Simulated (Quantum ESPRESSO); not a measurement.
# WSe₂: electron bands

Two layers of WSe₂, with a = 3.290 Å in the plane. These bands were taken from a PBE calculation by Quantum ESPRESSO (a plane-wave cutoff of 544 eV and 12 × 12 × 1 k-points). Dots are the computed points. Zero is the top of the valence band.

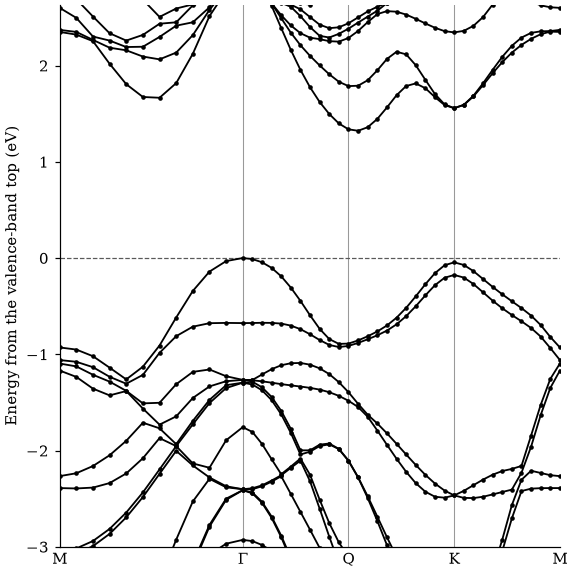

On the lines shown, the highest filled state is at Γ, the lowest empty one between Q and K (about 9 % of the way from Q). The gap between them is 1.32 eV and indirect; the smallest vertical gap is 1.60 eV, at K. Gaps from PBE tend to fall short of measured ones, often by a third or more. Spin–orbit coupling is left out.

```
point  highest filled (eV)  lowest empty (eV)  difference (eV)
    M                −0.93               2.35             3.28
    Γ                 0.00               2.84             2.84
    Q                −0.89               1.34             2.23
    K                −0.04               1.56             1.60
```

Some of these levels lie outside the frame of the plot.

Wall times in the study that this comes from, which may hold more runs than are used here (Quantum ESPRESSO's pw.x, PBE+D3(BJ), WSe2, 6 atoms, cutoff 544.2 eV), all on 4 MPI ranks of Intel Xeon Platinum 8375C at 2.90GHz (Ice Lake), shared host:

| run | k-mesh | wall time |
| --- | --- | --- |
| SCF | 12×12×1 | 36 s |
| bands at fixed density | – | 53 s |

Each time is that of one step. Some steps read the files of earlier runs, which need not all be listed here.

[This study's Quantum ESPRESSO runs used version 7.5.]
